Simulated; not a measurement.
## Ba2CeSnO6 (Fm-3m): G0W0 on DFT+U starts

How do the start's gap and the G0W0 gap of Ba2CeSnO6 (Fm-3m) follow the U on Ce f?

Main program and level: unnamed code; G0W0 on a series of starts, plane waves, PAW.

In doubt: one-shot GW on d or f shells is unsure, so the values of those runs are not to be relied on.

## Step 1: Set-up

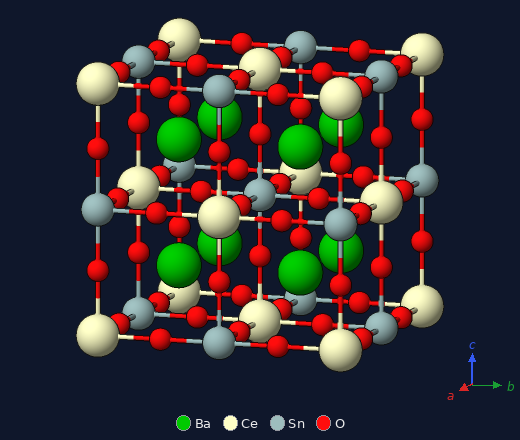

The starting structure, seen slightly off an axis (barium green, cerium light yellow, tin teal, oxygen red). This picture shows the conventional cell, with its axes. Some periodic images of atoms are drawn too.

As a file:

```cif
data_structure
_symmetry_space_group_name_H-M 'Fm-3m'
_symmetry_Int_Tables_number 225
_cell_length_a 8.6590
_cell_length_b 8.6590
_cell_length_c 8.6590
_cell_angle_alpha 90.000
_cell_angle_beta 90.000
_cell_angle_gamma 90.000
_cell_volume 649.23
loop_
_atom_site_label
_atom_site_type_symbol
_atom_site_symmetry_multiplicity
_atom_site_Wyckoff_symbol
_atom_site_fract_x
_atom_site_fract_y
_atom_site_fract_z
_atom_site_occupancy
Ba1 Ba 8 c 0.25000 0.75000 0.75000 1
Ce1 Ce 4 a 0.00000 0.00000 0.00000 1
Sn1 Sn 4 b 0.50000 0.00000 0.00000 1
O1 O 24 e 0.25787 0.00000 0.00000 1
```

The cell and positions are those that the Materials Project relaxed with its own functionals (PBE, PBE+U or r2SCAN), kept fixed. Spin-orbit coupling is left out unless a step names it.

## Step 2: Start PBE

Now the one-shot GW correction: screening in the RPA, then the self-energy of the levels asked for. This step takes PAW set soft_1 files.

This step: G0W0 on PBE, plane waves, PAW; PAW set soft_1.

File input.yaml:

```yaml
crystal:
  lattice:
    - [0.0, 4.32948904, 4.32948904]
    - [4.32948904, 0.0, 4.32948904]
    - [4.32948904, 4.32948904, 0.0]
  atoms:
    - { symbol: Ba, position: [0.25, 0.25, 0.25] }
    - { symbol: Ba, position: [0.75, 0.75, 0.75] }
    - { symbol: Ce, position: [0.0, 0.0, 0.0] }
    - { symbol: Sn, position: [0.5, 0.5, 0.5] }
    - { symbol: O, position: [0.74212518, 0.25787482, 0.25787482] }
    - { symbol: O, position: [0.25787482, 0.74212518, 0.74212518] }
    - { symbol: O, position: [0.25787482, 0.74212518, 0.25787482] }
    - { symbol: O, position: [0.74212518, 0.25787482, 0.74212518] }
    - { symbol: O, position: [0.25787482, 0.25787482, 0.74212518] }
    - { symbol: O, position: [0.74212518, 0.74212518, 0.25787482] }
kpoints:
  mp_grid: { grid: [2, 2, 2] }
hamiltonian:
  xc: pbe
  pseudopotentials: { kind: paw, paw: { folder: soft_1 } }
scf:
  occupations: { method: fixed }
gw:
  n_empty_bands: 677
  ecut_chi: 150.0
  qp_bands: [v3, c3]
  qp_kpoints: band_edges
  screening: { model: contour_deformation }
```

Started as:

```sh
> dft run input.yaml --threads 2 --pin off --max-ram 92160MiB --backend cuda --events-out ev --progress --plain --runs-dir out --devices 1 --max-vram 13GiB
```

Numbers of over 12 decimals in the logs are rounded to 6 here.

What it wrote:

```text
GPUs: using 1 of 1 available (devices: 1).
Engine: dft, x86_64-unknown-linux-gnu
Pseudopotentials: kind: paw
Pseudopotential: Ba, paw, valence charge 10, recommended cutoff 420 eV (normal), soft_1/Ba.paw
Pseudopotential: Ce, paw, valence charge 12, recommended cutoff 420 eV (normal), soft_1/Ce.paw
Pseudopotential: Sn, paw, valence charge 14, recommended cutoff 420 eV (normal), soft_1/Sn.paw
Pseudopotential: O, paw, valence charge 6, recommended cutoff 420 eV (normal), soft_1/O.paw
Functional definition: PBE
  parameter kappa = 0.804
  parameter beta = 0.066725
  exchange = pbe_x(kappa = kappa, mu = beta*pi^2/3)
  correlation = pbe_c(beta = beta)
device memory: the entry about to start is reckoned to put 2.5 GiB on a device that reports 36.2 GiB free (of which the cap on the GPU budget leaves the run 13.0 GiB)
GPU FFT provider: cuFFT
GPU libraries: cuBLAS 13.8.2, cuFFT 12.4.0, cuSOLVER 12.3.4
Crystal: 10 atoms, lattice volume = 162.308 Å³
Basis set: ecut = 420 eV, 3143 PW (Γ)
Bands: 51, of which v1, the nominal top of the filled ones, is band 41 counted from 1 (40 counted from 0)
Symmetry: 48 space group operations
Space group: Fm-3m (ITA 225), of the structure as read, at distance tolerance 5.5e-5 Å
k-points: 3 of 8
Non-local potential: Ba, projectors of the file, l = 0: 3, l = 1: 2, l = 2: 2, l = 3: 2
Non-local potential: Ce, projectors of the file, l = 0: 3, l = 1: 2, l = 2: 2, l = 3: 3
Non-local potential: Sn, projectors of the file, l = 0: 2, l = 1: 2, l = 2: 2, l = 3: 1
Non-local potential: O, projectors of the file, l = 0: 2, l = 1: 2, l = 2: 1
PAW form: soft (Blöchl's): semilocal exchange-correlation on the pseudo side does not see the compensation charge
PAW one-centre angular grid: Ba, 194 points (default); XC on 64 Gauss nodes
PAW one-centre angular grid: Ce, 590 points (default); XC on 64 Gauss nodes
PAW one-centre angular grid: Sn, 590 points (default); XC on 64 Gauss nodes
PAW one-centre angular grid: O, 110 points (default); XC on 64 Gauss nodes
Initial density: superposition of atomic densities (chi_scale 0.1, normalization cell, long waves kept (reshape's long-wave potential 0.01 eV rms))
Initial wavefunctions: pseudopotential atomic-orbital guess
GPU buffer pool allocated for 91125 grid points (all kernels)
GPU transforms: local potential and band sums: pruned to the plane-wave sphere, on 45×45×45
Functional: x = pbe(κ = 0.804, μ = 0.219515), c = pbe(β = 0.066725)
SCF iter   1: F=—  HF=-27920.142275 eV  |F-HF|=—  |Δ(HF+E_count)|=         —  Δρ=1.18e-1  dr2=4.62e1  ethr=3.10e-3  ⟨swp⟩=4.0  Hψ=551  notcnv=0  defer=13
preconditioner: auto → Resta (q_TF=auto, 2.435 Å⁻¹)  ε∞=6.3  [insulator: Δε(μ)=0.412 eV  Ē_g=11.062 eV  n_scr=50 (ndim 8)  ℏωp=25.4 eV  f_vac=0.000  ε∞_Penn≈6.3]
SCF iter   2: F=—  HF=-27922.296083 eV  |F-HF|=—  |Δ(HF+E_count)|=    2.15e0  Δρ=1.04e-1  dr2=1.90e1  ethr=3.10e-3  ⟨swp⟩=4.3  Hψ=379  notcnv=0  defer=16
SCF iter   3: F=—  HF=-27917.583626 eV  |F-HF|=—  |Δ(HF+E_count)|=    4.71e0  Δρ=5.49e-2  dr2=5.36e0  ethr=3.10e-3  ⟨swp⟩=3.7  Hψ=406  notcnv=0  defer=12
SCF iter   4: F=—  HF=-27916.818376 eV  |F-HF|=—  |Δ(HF+E_count)|=   7.65e-1  Δρ=5.44e-2  dr2=9.04e0  ethr=3.10e-3  ⟨swp⟩=3.7  Hψ=430  notcnv=0  defer=11
SCF iter   5: F=—  HF=-27916.522843 eV  |F-HF|=—  |Δ(HF+E_count)|=   2.96e-1  Δρ=4.57e-2  dr2=5.75e0  ethr=3.10e-3  ⟨swp⟩=2.0  Hψ=208  notcnv=0  defer=10
SCF iter   6: F=—  HF=-27916.091780 eV  |F-HF|=—  |Δ(HF+E_count)|=   4.31e-1  Δρ=5.96e-3  dr2=6.53e-2  ethr=3.10e-3  ⟨swp⟩=2.7  Hψ=237  notcnv=0  defer=17
SCF iter   7: F=—  HF=-27916.083975 eV  |F-HF|=—  |Δ(HF+E_count)|=   7.81e-3  Δρ=1.34e-3  dr2=4.76e-3  ethr=7.96e-5  ⟨swp⟩=3.0  Hψ=284  notcnv=0  defer=18
SCF iter   8: F=—  HF=-27916.083846 eV  |F-HF|=—  |Δ(HF+E_count)|=   1.29e-4  Δρ=5.10e-4  dr2=7.23e-4  ethr=5.80e-6  ⟨swp⟩=2.0  Hψ=154  notcnv=0  defer=20
[...]
SCF 1 converged in 12 iterations: F = -27916.083818 eV  dr2 = 5.46e-8
[...]
device memory: the entry about to start is reckoned to put 3.1 GiB on a device that reports 42.6 GiB free (of which the cap on the GPU budget leaves the run 13.0 GiB)
NSCF: frozen V_eff on 3 k-points
[...]
device memory: the entry about to start is reckoned to put 4.0 GiB on a device that reports 42.5 GiB free (of which the cap on the GPU budget leaves the run 13.0 GiB)
NSCF: frozen V_eff on 3 k-points
G₀W₀ screening: q 1/3
[... further progress lines ...]
device memory: the entry about to start is reckoned to put 1.1 GiB on a device that reports 39.6 GiB free (of which the cap on the GPU budget leaves the run 13.0 GiB)
NSCF: frozen V_eff on 1 k-points
device memory: the entry about to start is reckoned to put 1.1 GiB on a device that reports 40.3 GiB free (of which the cap on the GPU budget leaves the run 13.0 GiB)
NSCF: frozen V_eff on 1 k-points
SCF converged after 12 iterations
Free energy (F): -27916.083818 eV
Harris-Foulkes:  -27916.083818 eV  (|F-HF|=5.51e-8)
Internal energy: -27916.083818 eV  (E = F + TS)
E sigma→0 (E₀):  -27916.083818 eV
Fermi energy:    8.933514 eV
--- Per-component energies (eV) ---
  E_band       = -97.480692
  E_kinetic    = 1739.522347
  E_local      = -4201.781358  (includes V_loc(G=0)·N_el)
  E_nonlocal   = 743.234125
  E_hartree    = 1718.250641
  E_xc         = -1102.712881
  E_vxc        = -1062.412265  (∫ρ·V_xc dr)
  E_paw        = -21312.535922  (= ΣΔE_a)
  E_vpaw       = -752.550819  (= ΣTr[D̂ρ^β])
  E_aug_tail   = 0.004914  (compensation charges beyond the density's cutoff)
  E_ewald      = -5500.065685
  E_smearing   = -0.000000  (= −TS)
  E_closure    = -0.000000  (closes the sum)
  Σ components = -27916.083818   (vs F -27916.083818, Δ=0.00e0)
--- Band table (eV) ---
  k-point 0: bands = [... 37 lower, 8.1957, 8.9335, 8.9335, 8.9335, 11.1706, 11.4735, 11.4735, 11.4735, ... 6 higher]
  k-point 1: bands = [... 37 lower, 8.3684, 8.4179, 8.7712, 8.7712, 11.1683, 11.4314, 11.4314, 11.4381, ... 6 higher]
  k-point 2: bands = [... 37 lower, 8.2067, 8.3470, 8.3470, 8.8905, 11.1696, 11.4234, 11.4234, 11.4674, ... 6 higher]
--- G₀W₀: contour deformation, 6 samples at zero and on the imaginary axis and 1 off it, 8 q-points, 677 empty bands' worth ---
  eigenvalues of the whole cell's RPA ε∞ on this k-mesh (on a slab, of 1 + 4πα/V) = 4.9037, 4.9037, 4.9037; static W/v taken at q = 0 is 0.203929
  bands read: the sum over 718 bands ends inside a degenerate multiplet in 2 slots, whose members it reads at an even weight; the widest, k=0: bands 717 to 719 (counted from 1) at 2/3 each
  gw.qp_kpoints: band_edges: 3 of 3 stored k-points solved, in 1 pass; an edge of the gap read off the rows below is read off those points alone
  `?` marks the rows in doubt; gw_qp.tsv's column doubts and the gw_qp event give each row's grounds
    ik  band        ε_KS         Σx   Σc(E_QP)       V_xc       Z   E_QP_lin       E_QP  E_QP is
     0    39      8.9335   -25.5914     4.7419   -20.2879  0.7185     8.3651     8.3720  root
     0    40      8.9335   -25.5914     4.7419   -20.2879  0.7185     8.3651     8.3720  root
     0    41      8.9335   -25.5914     4.7419   -20.2879  0.7185     8.3651     8.3720  root
     0    42     11.1706   -22.5320   -12.9375   -37.4500  0.5735    13.4940    13.1511  root ?
     0    43     11.4735   -23.5130   -12.1923   -37.6442  0.5742    13.7410    13.4124  root ?
     0    44     11.4735   -23.5130   -12.1923   -37.6442  0.5742    13.7410    13.4124  root ?
     1    39      8.4179   -25.0049     4.8423   -19.5433  0.7133     7.7891     7.7987  root
     1    40      8.7712   -26.4932     3.8081   -22.3276  0.7268     8.4113     8.4136  root
     1    41      8.7712   -26.4932     3.8081   -22.3276  0.7268     8.4113     8.4136  root
     1    42     11.1683   -22.4726   -12.8943   -37.3455  0.5743    13.4870    13.1469  root ?
     1    43     11.4314   -23.4180   -12.2704   -37.6503  0.5759    13.7227    13.3933  root ?
     1    44     11.4314   -23.4180   -12.2704   -37.6503  0.5759    13.7227    13.3933  root ?
     2    39      8.3470   -25.3253     4.2870   -20.5311  0.7174     7.8338     7.8398  root
     2    40      8.3470   -25.3253     4.2870   -20.5311  0.7174     7.8338     7.8398  root
     2    41      8.8905   -25.4277     4.7121   -20.1456  0.7187     8.3133     8.3204  root
     2    42     11.1696   -22.4764   -12.8951   -37.3496  0.5742    13.4879    13.1477  root ?
     2    43     11.4234   -23.4422   -12.1643   -37.5706  0.5776    13.7140    13.3875  root ?
     2    44     11.4234   -23.4422   -12.1643   -37.5706  0.5776    13.7140    13.3875  root ?
```

Run time: 12 s. Hardware: 1 × NVIDIA H100 80GB HBM3 (shared by 6 runs) with 2 threads of AMD EPYC 7R13 (Zen 3), shared host; peak memory 1.5 GiB.

The column dr2 measures how far the density is from self-consistency, as an energy; F and HF (Harris–Foulkes) agree once it is small.

This step gave:

```
bands summed                                 : 718
RPA ε∞ on this mesh (eigenvalues)            : 4.904, 4.904, 4.904
plane waves in the screening matrix          : 645
q-points in the mesh                         : 8
G0W0 gap on the mesh                         : 4.733 eV
k of the valence top                         : 0, 0, -0.5
k of the conduction bottom                   : 0, 0, -0.5
starting gap on the mesh                     : 2.235 eV
Z at the valence top                         : 0.7268
Z at the conduction bottom                   : 0.5743
least direct G0W0 gap on the computed points : 4.733 eV
```

The gap on the mesh goes from 2.23 eV to 4.73 eV, a correction of +2.50 eV, though a band edge has moved to another state. The program marks an edge row as in doubt.

## Step 3: Start PBE+U(Ce-f,1)

A Hubbard term shifts the chosen shell in the start, and with it the screening and the orbitals.

This step: G0W0 on PBE+U, plane waves, PAW; PAW set soft_1.

input.yaml: that of step 2 with these lines changed.

```diff
@@ -20,2 +20,5 @@
   xc: pbe
+  hubbard:
+    projectors: ortho-atomic
+    sites: [{ species: Ce, l: f, u_eff: 1.0 }]
   pseudopotentials: { kind: paw, paw: { folder: soft_1 } }
```

What it wrote:

```text
GPUs: using 1 of 1 available (devices: 1).
[...]
GPU FFT provider: cuFFT
GPU libraries: cuBLAS 13.8.2, cuFFT 12.4.0, cuSOLVER 12.3.4
Crystal: 10 atoms, lattice volume = 162.308 Å³
Basis set: ecut = 420 eV, 3143 PW (Γ)
Bands: 51, of which v1, the nominal top of the filled ones, is band 41 counted from 1 (40 counted from 0)
Symmetry: 48 space group operations
[...]
k-points: 3 of 8
[...]
GPU buffer pool allocated for 91125 grid points (all kernels)
[...]
SCF iter   1: F=—  HF=-27918.955787 eV  |F-HF|=—  |Δ(HF+E_count)|=         —  Δρ=9.04e-2  dr2=2.82e1  ethr=3.10e-3  ⟨swp⟩=4.0  Hψ=548  notcnv=0  defer=13
[...]
SCF iter  11: F=-27915.607283 eV  HF=-27915.607283 eV  |F-HF|=7.85e-9  |Δ(HF+E_count)|=   9.76e-8  Δρ=2.29e-6  dr2=1.37e-8  ethr=1.22e-10  ⟨swp⟩=10.3  Hψ=710  notcnv=0
SCF 1 converged in 11 iterations: F = -27915.607283 eV  dr2 = 1.37e-8
[...]
1    39      8.4343   -25.0129     4.8386   -19.5423  0.7154     7.7928     7.8024  root
     1    40      8.7719   -26.5017     3.8134   -22.3054  0.7285     8.3864     8.3890  root
     1    41      8.7719   -26.5017     3.8134   -22.3054  0.7285     8.3864     8.3890  root
     1    42     11.3274   -22.5790   -12.6245   -37.0144  0.5729    13.3921    13.1382  root ?
     1    43     11.4664   -24.0762   -10.7600   -36.7268  0.5999    13.5912    13.3570  root ?
     1    44     11.5236   -23.4490   -12.1232   -37.3998  0.5743    13.6081    13.3512  root ?
     2    39      8.3617   -25.3209     4.3129   -20.4701  0.7195     7.8172     7.8238  root
     2    40      8.3617   -25.3209     4.3129   -20.4701  0.7195     7.8172     7.8238  root
     2    41      8.9067   -25.4360     4.7100   -20.1442  0.7206     8.3177     8.3250  root
     2    42     11.3289   -22.5840   -12.6264   -37.0207  0.5728    13.3931    13.1392  root ?
     2    43     11.5137   -23.4828   -12.0159   -37.3304  0.5762    13.6000    13.3454  root ?
     2    44     11.5137   -23.4828   -12.0159   -37.3304  0.5762    13.6000    13.3454  root ?
[key lines of the parts left out:]
SCF converged after 11 iterations
Free energy (F): -27915.607283 eV
Fermi energy:    8.949845 eV
```

It took 17 s on 1 × NVIDIA H100 80GB HBM3 (shared by 6 runs) with 2 threads; peak memory 1.5 GiB.

This step gave:

```
bands summed                                 : 718
RPA ε∞ on this mesh (eigenvalues)            : 4.874, 4.874, 4.874
plane waves in the screening matrix          : 645
q-points in the mesh                         : 8
G0W0 gap on the mesh                         : 4.749 eV
k of the valence top                         : 0, 0, -0.5
k of the conduction bottom                   : 0, 0, -0.5
starting gap on the mesh                     : 2.378 eV
Z at the valence top                         : 0.7285
Z at the conduction bottom                   : 0.5729
least direct G0W0 gap on the computed points : 4.749 eV
```

Against the run with 2×2×2 mesh, 677 empty bands, screening to 150 eV, PAW set soft_1 files on PBE, the gap moves by +0.016 eV, while the start moved by +0.14 eV.

[end of part 1 of 2]

[Paths, hosts, dates, memory and timing lines, banners, echoed tables and standing remarks are left out of the program output.]

[Logs are printed without paths, hosts, clocks, repeated set-up lines and the standing remarks that a program may print on its own settings, such as how far it seeks lower states.]

[Runs of the session that timed out or met a known fault of the program may be left out.]

[Cells called generated may have been cut or substituted from an entry of the Crystallography Open Database or the Materials Project.]

[Hosts, paths, dates, database ids (printed as entryN), source tags and the programs' standing remarks are cut or masked in the printed files.]
